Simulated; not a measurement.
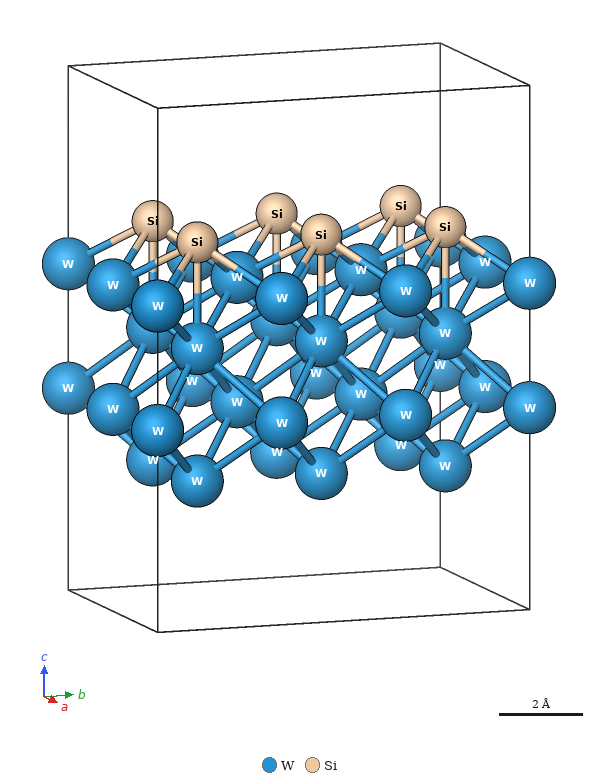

**Figure 1.** The structure as given in the input (ball-and-stick view of the 2 × 3 repeat of the cell, with the vacuum cut short, seen slightly off an axis). An atom can appear more than once, as a periodic image. Near neighbours in the periodic cell (some may lie outside the picture): W has 4 W at 2.76 Å; W has 8 W at 2.76 to 2.80 Å; W has 1 Si at 2.60 Å and 8 W at 2.65 to 2.80 Å; W has 4 Si at 2.56 Å and 4 W at 2.65 Å; Si has 5 W at 2.56 to 2.60 Å.

W₄Si: geometry relaxation (part 1 of 2)

System: W₄Si (slab, 5 atoms in the cell).
Method: DFT PBE, scalar-relativistic, plane waves, PAW, PAW set soft_1, no spin polarisation.

The structure derives from an entry of the Crystallography Open Database. The input holds or restrains some coordinates. Forces given for the steps count only the free coordinates.

## Output
```
Engine: dft, aarch64-unknown-linux-gnu
Pseudopotentials: kind: paw
Pseudopotential: W, paw, valence charge 14, recommended cutoff 420 eV (normal), [file]
Pseudopotential: Si, paw, valence charge 4, recommended cutoff 420 eV (normal), [file]
Functional definition: PBE
  parameter kappa = 0.804
  parameter beta = 0.06672455060314922
  exchange = pbe_x(kappa = kappa, mu = beta*pi^2/3)
  correlation = pbe_c(beta = beta)
Crystal: 5 atoms, lattice volume = 204.164 Å³
Basis set: ecut = 420 eV, 4027 PW (Γ), exchange–correlation on 48×48×270 points (8 copies of the dense FFT grid, shifted against one another)
Bands: 36, of which v1, the nominal top of the filled ones, is band 30 counted from 1 (29 counted from 0)
Symmetry: 8 space group operations
Space group: P4mm (ITA 99), of the structure as read, at distance tolerance 5.9e-5 Å
k-points: 15 of 64
Non-local potential: W, projectors of the file, l = 0: 3, l = 1: 2, l = 2: 2, l = 3: 1
Non-local potential: Si, projectors of the file, l = 0: 2, l = 1: 2, l = 2: 1
PAW form: soft (Blöchl's): semilocal exchange-correlation on the pseudo side does not see the compensation charge
PAW one-centre angular grid: W, 590 points (default); XC on 64 Gauss nodes
PAW one-centre angular grid: Si, 110 points (default); XC on 64 Gauss nodes
Initial density: superposition of atomic densities (neutral atoms: chi_scale 0, normalization atom)
Initial wavefunctions: pseudopotential atomic-orbital guess
Functional: x = pbe(κ = 0.804, μ = 0.2195149727645171), c = pbe(β = 0.06672455060314922)
SCF iter   1: F=—  HF=-42178.706439 eV  |F-HF|=—  |Δ(HF+E_count)|=         —  Δρ=4.59e-2  dr2=3.57e1  ethr=3.10e-3  p=-0.000 e·Å  D=-1.12e-7 V/Å  ΔV_dip=0.00 eV  dr2_dipole=5.56e0  V_vac-E_F(+/−)=6.70/6.70 eV  ⟨swp⟩=9.5  Hψ=2899  notcnv=0
efield: sawtooth ramp at fractional position 0.8239 (placed from the atoms, in the widest stretch of the axis that holds none; the zero of the levels goes with the place), width 0.0400; the density the first Hamiltonian is built on has a dipole p = -0.000 e·Å; the dipole correction subtracts the counter field D = -1.12e-7 V/Å, which shifts the + side's vacuum level by +0.00 eV against the − side's; the planar-averaged density in the ramp window peaks in size at 4.4e-7 e/Å³
preconditioner: auto → LDOS  [metal: Δε(μ)=0.099 eV  Ē_g=5.344 eV  σ=0.100 eV  W_gap=0.43  n_scr=42 (ndim 8)  ℏωp=13.8 eV  f_vac=0.521  D(μ)=3.88/eV (n_scr^D=10)  β→1.0]
SCF iter   2: F=—  HF=-42177.560234 eV  |F-HF|=—  |Δ(HF+E_count)|=    1.15e0  Δρ=3.73e-2  dr2=2.02e1  ethr=3.10e-3  p=0.023 e·Å  D=2.05e-2 V/Å  ΔV_dip=-0.41 eV  dr2_dipole=1.31e-1  V_vac-E_F(+/−)=2.42/2.83 eV  ⟨swp⟩=4.4  Hψ=1450  notcnv=0  defer=10
SCF iter   3: F=—  HF=-42175.792361 eV  |F-HF|=—  |Δ(HF+E_count)|=    1.77e0  Δρ=6.26e-3  dr2=5.58e-1  ethr=3.10e-3  p=0.003 e·Å  D=2.54e-3 V/Å  ΔV_dip=-0.05 eV  dr2_dipole=2.77e-1  V_vac-E_F(+/−)=4.56/4.61 eV  ⟨swp⟩=3.9  Hψ=1290  notcnv=0  defer=12
SCF iter   4: F=—  HF=-42175.749816 eV  |F-HF|=—  |Δ(HF+E_count)|=   4.25e-2  Δρ=3.39e-3  dr2=9.26e-2  ethr=9.29e-4  p=-0.019 e·Å  D=-1.69e-2 V/Å  ΔV_dip=0.34 eV  dr2_dipole=7.27e-3  V_vac-E_F(+/−)=4.39/4.05 eV  ⟨swp⟩=3.1  Hψ=893  notcnv=0  defer=12
SCF iter   5: F=—  HF=-42175.739531 eV  |F-HF|=—  |Δ(HF+E_count)|=   1.03e-2  Δρ=8.84e-4  dr2=7.14e-3  ethr=1.54e-4  p=-0.020 e·Å  D=-1.79e-2 V/Å  ΔV_dip=0.36 eV  dr2_dipole=7.60e-4  V_vac-E_F(+/−)=4.40/4.04 eV  ⟨swp⟩=2.2  Hψ=783  notcnv=0  defer=11
SCF iter   6: F=—  HF=-42175.739449 eV  |F-HF|=—  |Δ(HF+E_count)|=   8.25e-5  Δρ=3.09e-4  dr2=3.00e-4  ethr=1.19e-5  p=-0.019 e·Å  D=-1.70e-2 V/Å  ΔV_dip=0.34 eV  dr2_dipole=7.70e-6  V_vac-E_F(+/−)=4.42/4.08 eV  ⟨swp⟩=2.1  Hψ=737  notcnv=0  defer=11
SCF iter   7: F=—  HF=-42175.739543 eV  |F-HF|=—  |Δ(HF+E_count)|=   9.38e-5  Δρ=1.17e-4  dr2=8.08e-5  ethr=5.01e-7  p=-0.019 e·Å  D=-1.71e-2 V/Å  ΔV_dip=0.34 eV  dr2_dipole=9.36e-6  V_vac-E_F(+/−)=4.42/4.07 eV  ⟨swp⟩=2.5  Hψ=825  notcnv=0  defer=11
SCF iter   8: F=-42175.739550 eV  HF=-42175.739555 eV  |F-HF|=5.06e-6  |Δ(HF+E_count)|=   1.22e-5  Δρ=3.81e-5  dr2=8.13e-6  ethr=2.60e-8  p=-0.019 e·Å  D=-1.71e-2 V/Å  ΔV_dip=0.34 eV  dr2_dipole=1.57e-6  V_vac-E_F(+/−)=4.41/4.07 eV  ⟨swp⟩=20.3  Hψ=5983  notcnv=0
SCF 1 converged in 8 iterations: F = -42175.739550 eV  dr2 = 8.13e-6
  greatest PAW one-centre occupation: 0.999 electrons in one spin orbital (limit 2), on the W atom at site 2 (counted from 0), in its partial waves of l = 0
relax step   1: F+E_penalty+E_count = -42175.73954971 eV  Δ(F+E_penalty+E_count) = +0.000e0 eV  max|allowed force component| = 1.130e0 eV/Å  Δτ_max = 0.0000 Å  (8 SCF iters, dr2 threshold 1.56e-5 eV, accepted)
Initial density: handed on by an earlier stage of this run
Initial wavefunctions: those handed on with the density
iter 1 solved again at ethr=1.50e-4 eV; its pass at ethr=3.10e-3 eV (dr2=9.01e-2 eV) is discarded
SCF iter   1: F=—  HF=-42175.808695 eV  |F-HF|=—  |Δ(HF+E_count)|=         —  Δρ=2.61e-3  dr2=7.36e-2  ethr=1.50e-4  p=-0.019 e·Å  D=-1.71e-2 V/Å  ΔV_dip=0.34 eV  dr2_dipole=1.28e-2  V_vac-E_F(+/−)=4.45/4.11 eV  ⟨swp⟩=2.1  Hψ=2062  notcnv=0  defer=9
efield: sawtooth ramp at fractional position 0.8239 (handed on by an earlier solve), width 0.0400; the density the first Hamiltonian is built on has a dipole p = -0.019 e·Å; the dipole correction subtracts the counter field D = -1.71e-2 V/Å, which shifts the + side's vacuum level by +0.34 eV against the − side's; the planar-averaged density in the ramp window peaks in size at 3.5e-6 e/Å³
preconditioner: auto → LDOS  [metal: Δε(μ)=0.057 eV  Ē_g=4.718 eV  σ=0.100 eV  W_gap=0.31  n_scr=42 (ndim 8)  ℏωp=13.8 eV  f_vac=0.523  D(μ)=4.55/eV (n_scr^D=24)  β→1.0]
SCF iter   2: F=—  HF=-42175.805176 eV  |F-HF|=—  |Δ(HF+E_count)|=   3.52e-3  Δρ=1.60e-3  dr2=4.29e-2  ethr=1.23e-4  p=-0.018 e·Å  D=-1.60e-2 V/Å  ΔV_dip=0.32 eV  dr2_dipole=1.02e-2  V_vac-E_F(+/−)=4.45/4.13 eV  ⟨swp⟩=2.0  Hψ=765  notcnv=0  defer=9
SCF iter   3: F=—  HF=-42175.801897 eV  |F-HF|=—  |Δ(HF+E_count)|=   3.28e-3  Δρ=4.56e-4  dr2=1.49e-3  ethr=7.15e-5  p=-0.017 e·Å  D=-1.54e-2 V/Å  ΔV_dip=0.31 eV  dr2_dipole=4.61e-4  V_vac-E_F(+/−)=4.44/4.13 eV  ⟨swp⟩=2.1  Hψ=805  notcnv=0  defer=9
SCF iter   4: F=—  HF=-42175.801729 eV  |F-HF|=—  |Δ(HF+E_count)|=   1.67e-4  Δρ=2.87e-4  dr2=1.76e-3  ethr=2.48e-6  p=-0.018 e·Å  D=-1.58e-2 V/Å  ΔV_dip=0.32 eV  dr2_dipole=5.43e-4  V_vac-E_F(+/−)=4.44/4.13 eV  ⟨swp⟩=3.1  Hψ=1008  notcnv=0  defer=9
SCF iter   5: F=—  HF=-42175.801633 eV  |F-HF|=—  |Δ(HF+E_count)|=   9.59e-5  Δρ=1.02e-4  dr2=1.61e-4  ethr=2.48e-6  p=-0.018 e·Å  D=-1.59e-2 V/Å  ΔV_dip=0.32 eV  dr2_dipole=6.78e-5  V_vac-E_F(+/−)=4.44/4.12 eV  ⟨swp⟩=2.0  Hψ=649  notcnv=0  defer=9
SCF iter   6: F=-42175.801623 eV  HF=-42175.801627 eV  |F-HF|=4.64e-6  |Δ(HF+E_count)|=   6.21e-6  Δρ=3.48e-5  dr2=6.25e-6  ethr=1.33e-7  p=-0.018 e·Å  D=-1.59e-2 V/Å  ΔV_dip=0.32 eV  dr2_dipole=5.51e-7  V_vac-E_F(+/−)=4.45/4.12 eV  ⟨swp⟩=19.4  Hψ=5738  notcnv=0
SCF 2 converged in 6 iterations: F = -42175.801623 eV  dr2 = 6.25e-6
relax step   2: F+E_penalty+E_count = -42175.80162252 eV  Δ(F+E_penalty+E_count) = -6.207e-2 eV  max|allowed force component| = 6.003e-2 eV/Å  Δτ_max = 0.1235 Å  (6 SCF iters, dr2 threshold 7.99e-5 eV, accepted)
SCF iter   1: F=—  HF=-42175.801793 eV  |F-HF|=—  |Δ(HF+E_count)|=         —  Δρ=1.54e-4  dr2=2.65e-4  ethr=4.52e-6  p=-0.018 e·Å  D=-1.59e-2 V/Å  ΔV_dip=0.32 eV  dr2_dipole=4.07e-5  V_vac-E_F(+/−)=4.44/4.12 eV  ⟨swp⟩=2.2  Hψ=994  notcnv=0  defer=1
efield: sawtooth ramp at fractional position 0.8239 (handed on by an earlier solve), width 0.0400; the density the first Hamiltonian is built on has a dipole p = -0.018 e·Å; the dipole correction subtracts the counter field D = -1.59e-2 V/Å, which shifts the + side's vacuum level by +0.32 eV against the − side's; the planar-averaged density in the ramp window peaks in size at 3.5e-6 e/Å³
preconditioner: auto → LDOS  [metal: Δε(μ)=0.070 eV  Ē_g=4.727 eV  σ=0.100 eV  W_gap=0.38  n_scr=42 (ndim 8)  ℏωp=13.8 eV  f_vac=0.524  D(μ)=4.35/eV (n_scr^D=12)  β→1.0]
SCF iter   2: F=—  HF=-42175.801768 eV  |F-HF|=—  |Δ(HF+E_count)|=   2.50e-5  Δρ=1.03e-4  dr2=1.77e-4  ethr=4.41e-7  p=-0.018 e·Å  D=-1.59e-2 V/Å  ΔV_dip=0.32 eV  dr2_dipole=3.32e-5  V_vac-E_F(+/−)=4.44/4.12 eV  ⟨swp⟩=2.5  Hψ=882  notcnv=0  defer=1
SCF iter   3: F=—  HF=-42175.801757 eV  |F-HF|=—  |Δ(HF+E_count)|=   1.18e-5  Δρ=3.06e-5  dr2=6.81e-6  ethr=2.95e-7  p=-0.018 e·Å  D=-1.59e-2 V/Å  ΔV_dip=0.32 eV  dr2_dipole=1.26e-6  V_vac-E_F(+/−)=4.44/4.12 eV  ⟨swp⟩=2.0  Hψ=738  notcnv=0  defer=1
SCF iter   4: F=—  HF=-42175.801851 eV  |F-HF|=—  |Δ(HF+E_count)|=   9.43e-5  Δρ=1.66e-5  dr2=5.06e-6  ethr=1.13e-8  p=-0.018 e·Å  D=-1.59e-2 V/Å  ΔV_dip=0.32 eV  dr2_dipole=1.17e-6  V_vac-E_F(+/−)=4.44/4.12 eV  ⟨swp⟩=3.0  Hψ=916  notcnv=0  defer=1
SCF iter   5: F=—  HF=-42175.801851 eV  |F-HF|=—  |Δ(HF+E_count)|=   3.37e-8  Δρ=8.05e-6  dr2=1.34e-6  ethr=8.44e-9  p=-0.018 e·Å  D=-1.59e-2 V/Å  ΔV_dip=0.32 eV  dr2_dipole=6.10e-7  V_vac-E_F(+/−)=4.44/4.12 eV  ⟨swp⟩=1.5  Hψ=551  notcnv=0  defer=1
SCF iter   6: F=-42175.801851 eV  HF=-42175.801851 eV  |F-HF|=6.98e-8  |Δ(HF+E_count)|=   4.72e-8  Δρ=1.76e-6  dr2=5.70e-8  ethr=1.67e-10  p=-0.018 e·Å  D=-1.59e-2 V/Å  ΔV_dip=0.32 eV  dr2_dipole=2.97e-8  V_vac-E_F(+/−)=4.44/4.12 eV  ⟨swp⟩=14.3  Hψ=4864  notcnv=0
SCF 3 converged in 6 iterations: F = -42175.801851 eV  dr2 = 5.70e-8
relax step   3: F+E_penalty+E_count = -42175.80185081 eV  Δ(F+E_penalty+E_count) = -2.283e-4 eV  max|allowed force component| = 1.022e-3 eV/Å  Δτ_max = 0.0075 Å  (6 SCF iters, accepted)
```

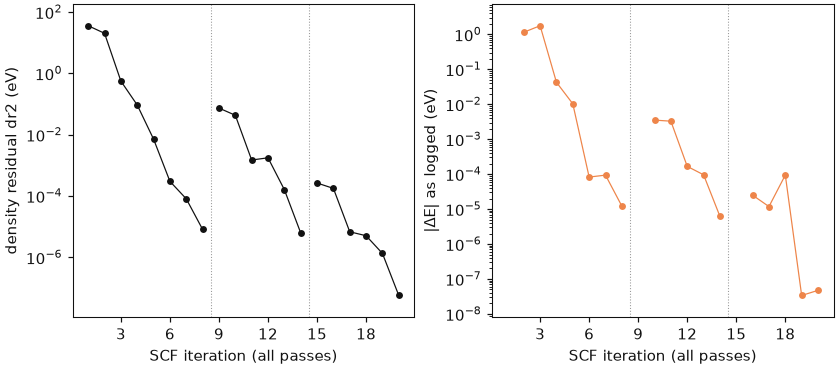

**Figure 2.** Convergence of the self-consistent field: density residual dr2 and size of the energy change against the SCF iteration. The dotted lines part the SCF passes of the relaxation: geometry steps, rejected trials and re-solves on a re-selected basis. The passes take 8, 6 and 6 iterations.

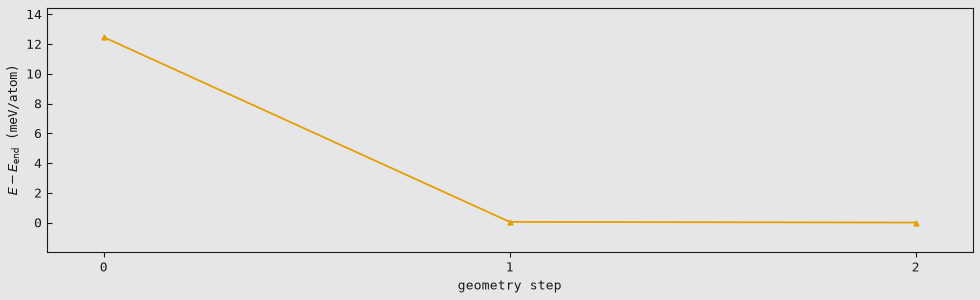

**Figure 3.** Progress of the restrained relaxation, step by step (the first geometry is step 0 here and step 1 in the log).

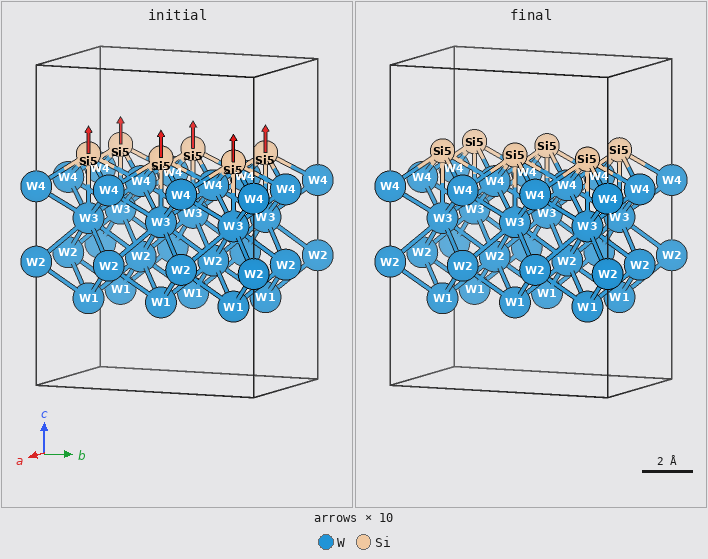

**Figure 4.** Before (left) and after (right) the restrained relaxation, at one scale (ball-and-stick view of the 2 × 3 repeat of the cell, with the vacuum cut short, seen slightly off an axis). The red arrows give the displacements, magnified 10 times. The largest move is that of Si5, 0.12 Å. W stays in place. The cell stays as it was. Among the contacts that change: W3–Si5 2.603 → 2.719 Å, W4–Si5 2.556 → 2.613 Å. Among the angles that change: W4–Si5–W4 123.5° → 119.0°, W3–Si5–W4 61.7° → 59.5°. Over 2 geometry steps the energy falls by 12.5 meV per atom. Largest force component: 1.1 eV/Å at the start, 0.001 eV/Å at the end. (Atoms are counted from 1 in the order of the input.)

Timing: the PBE relaxation behind this (5 atoms in its input) took 42 s of wall time on one thread of Arm Neoverse V1, with a peak memory of 0.41 GiB. Command: `dft run input.yaml --threads 1 --pin off --max-ram 3072MiB --backend cpu --events-out ev --progress --plain --runs-dir out`. The host was shared, and the program was a development build.
